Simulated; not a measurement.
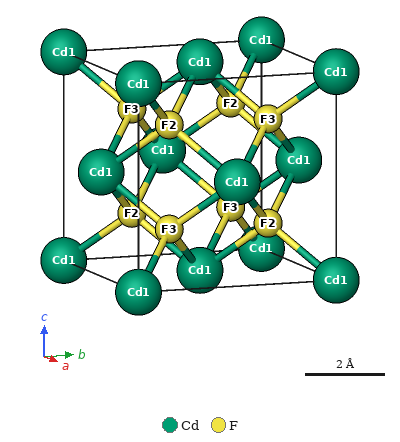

Fig. 1: The input geometry of run 1 (ball-and-stick view of the cell 4 times as large as that of the calculation, set on its symmetry axes, seen slightly off an axis; atoms are numbered from 1 in the order of the input). An atom can appear more than once, as a periodic image. Near neighbours in the periodic cell (some may lie outside the picture): Cd has 8 F at 2.32 Å; F has 4 Cd at 2.32 Å.

**What a change does: single-point calculation on CdF$_{2}$**

System: CdF$_{2}$ (3 atoms in the cell).
Method of run 1: independent-particle optics of PBE bands, plane waves, PAW, no spin polarisation.

The structure derives from an entry of the Crystallography Open Database. The geometry comes from this level: r2scan-rvv10. Text and figures count atoms from 1; the logs count them from 0 in places.

Input file, run 1:
```yaml
crystal:
  lattice:
    - [0.0, 2.682580999, 2.682580999]
    - [2.682580999, 0.0, 2.682580999]
    - [2.682580999, 2.682580999, 0.0]
  atoms:
    - { symbol: Cd, position: [0.0, 0.0, 0.0] }
    - { symbol: F, position: [0.25, 0.25, 0.25] }
    - { symbol: F, position: [0.75, 0.75, 0.75] }
kpoints:
  mp_grid: { grid: [6, 6, 6] }
hamiltonian:
  xc: pbe
scf:
  occupations: { method: fixed }
output:
  optics:
    e_range: [0, 16]
    de: 0.05
    sigma: 0.1
    bands: { spectra_wanted_up_to: 16 }
```

Launched with:
```bash
dft run input.yaml --threads 4 --pin off --max-ram 3686MiB --backend cpu --events-out ev --progress --plain --runs-dir out
```

Hardware: 4 threads of Arm Neoverse V1, 24 GiB of memory available, shared host.

Output, shortened to warnings, some set-up lines, iterations and results (run 1):
```
Basis set: ecut = 420 eV, 749 PW (Γ)
Symmetry: 48 space group operations
k-points: 16 of 216
Initial density: superposition of atomic densities (neutral atoms: chi_scale 0, normalization atom), corrected by the library's trained network
[...]
SCF iter   1: F=—  HF=-9872.115184 eV  |F-HF|=—  |Δ(HF+E_count)|=         —  Δρ=5.93e-4  dr2=2.38e-5  ethr=1.77e-3  ⟨swp⟩=4.2  Hψ=1206  notcnv=0  defer=25
SCF iter   2: F=—  HF=-9872.116035 eV  |F-HF|=—  |Δ(HF+E_count)|=   8.51e-4  Δρ=3.04e-4  dr2=1.51e-5  ethr=7.00e-8  ⟨swp⟩=3.0  Hψ=900  notcnv=0  defer=30
SCF iter   3: F=—  HF=-9872.116099 eV  |F-HF|=—  |Δ(HF+E_count)|=   6.42e-5  Δρ=1.75e-4  dr2=1.74e-6  ethr=4.44e-8  ⟨swp⟩=2.0  Hψ=538  notcnv=0  defer=11
SCF iter   4: F=—  HF=-9872.116128 eV  |F-HF|=—  |Δ(HF+E_count)|=   2.85e-5  Δρ=6.89e-5  dr2=3.65e-7  ethr=5.13e-9  ⟨swp⟩=2.0  Hψ=552  notcnv=0  defer=6
SCF iter   5: F=—  HF=-9872.116133 eV  |F-HF|=—  |Δ(HF+E_count)|=   5.09e-6  Δρ=2.09e-5  dr2=9.10e-8  ethr=1.07e-9  ⟨swp⟩=2.0  Hψ=544  notcnv=0  defer=8
SCF iter   6: F=—  HF=-9872.116133 eV  |F-HF|=—  |Δ(HF+E_count)|=   1.26e-7  Δρ=5.36e-6  dr2=6.18e-9  ethr=2.68e-10  ⟨swp⟩=2.0  Hψ=472  notcnv=0  defer=9
SCF iter   7: F=—  HF=-9872.116133 eV  |F-HF|=—  |Δ(HF+E_count)|=   6.37e-9  Δρ=3.76e-7  dr2=2.55e-11  ethr=1.82e-11  ⟨swp⟩=2.2  Hψ=522  notcnv=0  defer=9
SCF iter   8: F=-9872.116133 eV  HF=-9872.116133 eV  |F-HF|=1.82e-12  |Δ(HF+E_count)|=  3.64e-11  Δρ=2.99e-8  dr2=1.64e-13  ethr=1.00e-12  ⟨swp⟩=5.0  Hψ=973  notcnv=0
SCF 1 converged in 8 iterations: F = -9872.116133 eV  dr2 = 1.64e-13
NSCF: frozen V_eff on 16 k-points
Optics k sum: 0 of 16 k-points
Optics k sum: 1 of 16 k-points
Optics k sum: 2 of 16 k-points
Optics k sum: 3 of 16 k-points
Optics k sum: 4 of 16 k-points
Optics k sum: 5 of 16 k-points
Optics k sum: 6 of 16 k-points
Optics k sum: 7 of 16 k-points
Optics k sum: 8 of 16 k-points
Optics k sum: 9 of 16 k-points
Optics k sum: 10 of 16 k-points
Optics k sum: 11 of 16 k-points
Optics k sum: 12 of 16 k-points
Optics k sum: 13 of 16 k-points
Optics k sum: 14 of 16 k-points
Optics k sum: 15 of 16 k-points
Optics k sum: 16 of 16 k-points
Optics k sum: 0 of 16 k-points
Optics k sum: 1 of 16 k-points
Optics k sum: 2 of 16 k-points
Optics k sum: 3 of 16 k-points
Optics k sum: 4 of 16 k-points
Optics k sum: 5 of 16 k-points
Optics k sum: 6 of 16 k-points
Optics k sum: 7 of 16 k-points
Optics k sum: 8 of 16 k-points
Optics k sum: 9 of 16 k-points
Optics k sum: 10 of 16 k-points
Optics k sum: 11 of 16 k-points
Optics k sum: 12 of 16 k-points
Optics k sum: 13 of 16 k-points
Optics k sum: 14 of 16 k-points
Optics k sum: 15 of 16 k-points
Optics k sum: 16 of 16 k-points
NSCF: frozen V_eff on 1 k-points
NSCF: frozen V_eff on 1 k-points
[...]
```

The input of run 2 differs as follows (lines with − go, lines with + come):
```diff
-  xc: pbe
+  xc: r2scan
```

Predict how the results change.

The total energies belong to different methods, so their difference says nothing on which is more stable or more accurate. The gap on the mesh goes from 3.17 to 3.86 eV. The functional changes from PBE to r2SCAN. The SCF takes 9 iterations against 8. The default cutoff goes from 420 to 500 eV with the change. The plane waves at Γ go from 749 to 941. On the same kind of shared host run 2 took about 1.6 times as long.

Output, shortened to warnings, some set-up lines, iterations and results (run 2):
```
Basis set: ecut = 500 eV, 941 PW (Γ), exchange–correlation on 120×120×120 points (64 copies of the dense FFT grid, shifted against one another)
Symmetry: 48 space group operations
k-points: 16 of 216
Initial density: superposition of atomic densities (neutral atoms: chi_scale 0, normalization atom), corrected by the library's trained network
[...]
SCF iter   1: F=—  HF=-9889.345439 eV  |F-HF|=—  |Δ(HF+E_count)|=         —  Δρ=1.10e-2  dr2=3.56e-2  dr2_τ=7.73e-2  ethr=1.77e-3  ⟨swp⟩=4.3  Hψ=1221  notcnv=0  defer=25
SCF iter   2: F=—  HF=-9889.376010 eV  |F-HF|=—  |Δ(HF+E_count)|=   3.06e-2  Δρ=6.21e-3  dr2=4.50e-3  dr2_τ=1.64e-3  ethr=1.05e-4  ⟨swp⟩=2.1  Hψ=708  notcnv=0  defer=30
SCF iter   3: F=—  HF=-9889.375706 eV  |F-HF|=—  |Δ(HF+E_count)|=   3.04e-4  Δρ=2.37e-3  dr2=9.14e-4  dr2_τ=2.43e-4  ethr=1.32e-5  ⟨swp⟩=2.6  Hψ=570  notcnv=0  defer=30
SCF iter   4: F=—  HF=-9889.375775 eV  |F-HF|=—  |Δ(HF+E_count)|=   6.90e-5  Δρ=9.34e-4  dr2=1.69e-4  dr2_τ=2.18e-5  ethr=2.69e-6  ⟨swp⟩=2.8  Hψ=516  notcnv=0  defer=30
SCF iter   5: F=—  HF=-9889.375762 eV  |F-HF|=—  |Δ(HF+E_count)|=   1.30e-5  Δρ=1.65e-4  dr2=5.13e-6  dr2_τ=1.17e-6  ethr=4.98e-7  ⟨swp⟩=2.9  Hψ=642  notcnv=0  defer=4
SCF iter   6: F=—  HF=-9889.375805 eV  |F-HF|=—  |Δ(HF+E_count)|=   4.30e-5  Δρ=3.42e-5  dr2=3.26e-7  dr2_τ=2.76e-8  ethr=1.51e-8  ⟨swp⟩=2.2  Hψ=503  notcnv=0
SCF iter   7: F=—  HF=-9889.375789 eV  |F-HF|=—  |Δ(HF+E_count)|=   1.62e-5  Δρ=3.98e-6  dr2=4.36e-9  dr2_τ=4.21e-10  ethr=9.57e-10  ⟨swp⟩=2.6  Hψ=605  notcnv=0
SCF iter   8: F=—  HF=-9889.375789 eV  |F-HF|=—  |Δ(HF+E_count)|=  5.46e-12  Δρ=3.79e-7  dr2=3.82e-11  dr2_τ=2.99e-12  ethr=1.28e-11  ⟨swp⟩=3.0  Hψ=610  notcnv=0
SCF iter   9: F=-9889.375789 eV  HF=-9889.375789 eV  |F-HF|=3.64e-12  |Δ(HF+E_count)|=  1.09e-11  Δρ=9.43e-9  dr2=1.70e-14  dr2_τ=2.47e-15  ethr=1.00e-12  ⟨swp⟩=4.0  Hψ=931  …
SCF 1 converged in 9 iterations: F = -9889.375789 eV  dr2 = 1.70e-14
NSCF: frozen V_eff on 16 k-points
Optics k sum: 0 of 16 k-points
Optics k sum: 1 of 16 k-points
Optics k sum: 2 of 16 k-points
Optics k sum: 3 of 16 k-points
Optics k sum: 4 of 16 k-points
Optics k sum: 5 of 16 k-points
Optics k sum: 6 of 16 k-points
Optics k sum: 7 of 16 k-points
Optics k sum: 8 of 16 k-points
Optics k sum: 9 of 16 k-points
Optics k sum: 10 of 16 k-points
Optics k sum: 11 of 16 k-points
Optics k sum: 12 of 16 k-points
Optics k sum: 13 of 16 k-points
Optics k sum: 14 of 16 k-points
Optics k sum: 15 of 16 k-points
Optics k sum: 16 of 16 k-points
Optics k sum: 0 of 16 k-points
Optics k sum: 1 of 16 k-points
Optics k sum: 2 of 16 k-points
Optics k sum: 3 of 16 k-points
Optics k sum: 4 of 16 k-points
Optics k sum: 5 of 16 k-points
Optics k sum: 6 of 16 k-points
Optics k sum: 7 of 16 k-points
Optics k sum: 8 of 16 k-points
Optics k sum: 9 of 16 k-points
Optics k sum: 10 of 16 k-points
Optics k sum: 11 of 16 k-points
Optics k sum: 12 of 16 k-points
Optics k sum: 13 of 16 k-points
Optics k sum: 14 of 16 k-points
Optics k sum: 15 of 16 k-points
Optics k sum: 16 of 16 k-points
NSCF: frozen V_eff on 1 k-points
NSCF: frozen V_eff on 1 k-points
[...]
```

The two runs side by side:

```tsv
quantity	run 1	run 2
outcome	converged	converged
free energy per atom (eV)	−3290.7054	−3296.4586
gap on the mesh (eV)	3.17	3.86
SCF iterations	8	9
irreducible k-points	16	16
plane waves at Γ	749	941
wall time (shared host)	3.6 s	5.7 s
```
